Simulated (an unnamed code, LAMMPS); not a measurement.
**What do other settings change for liquid Na2CO3 at 1100 K (108 atoms)?**

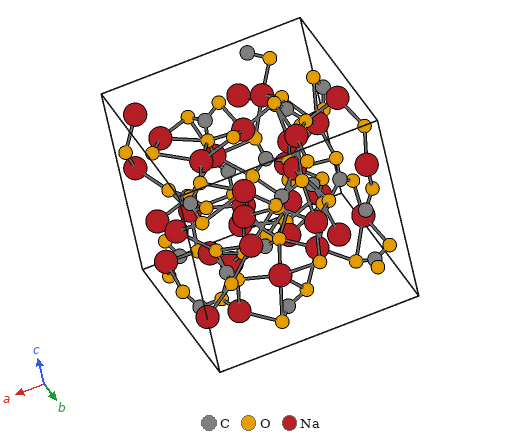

The cell (carbon grey, oxygen orange, sodium red).

Density of this cell: 1.99 g/cm³. The cell holds 108 atoms: 18 C, 54 O and 36 Na. Cell: a = 11.684 Å, b = 11.684 Å, c = 11.684 Å, α = 90.0°, β = 90.0°, γ = 90.0°. 36 Na+, 18 CO3 2- placed at random, at 1.99 g/cm³; overlaps pushed apart, then 10 ps at 1500 K with harmonic planar carbonate ions with charges +1 on C and -1 on O; Joung-Cheatham ions (J. Phys. Chem. B 112, 9020 (2008)); charges of ions scaled by 0.8. Snapshot after 20 ps at 1100 K and fixed volume.

Geometry: as built.

Reference run: Kohn-Sham DFT, PBE, PAW (set soft_2), plane waves (unnamed code), cutoff 420 eV, Γ point, fixed occupations.

| Property | Result |
| --- | --- |
| r.m.s. force component | 2.476 eV/Å |
| pressure | 7.308 GPa |
| gap (highest filled to lowest empty level) | 1.294 eV |
| SCF cycles | 11 |
| time | 18 s on 8 threads of Arm Neoverse V2, shared host |

Variants, in no order:
A. k-mesh 2×2×2
B. cutoff 350 eV
C. functional revPBE
D. own harder PAW set (930 eV)
E. support functions high

Q: Order the variants from the smallest to the largest r.m.s. change of the forces.

A, E, D, B, C.

```
                       variant  Δ force, r.m.s. (meV/Å)  share of r.m.s. force (%)
               A. k-mesh 2×2×2                     1.60                     0.0647
     E. support functions high                     5.66                      0.229
D. own harder PAW set (930 eV)                     8.63                      0.348
              B. cutoff 350 eV                     28.5                       1.15
          C. functional revPBE                     87.2                       3.52
```

[Logs are printed without paths, hosts, clocks, repeated set-up lines and the standing remarks that a program may print on its own settings, such as how far it seeks lower states.]

[Hosts, paths, dates, database ids (printed as entryN), source tags and the programs' standing remarks are cut or masked in the printed files.]
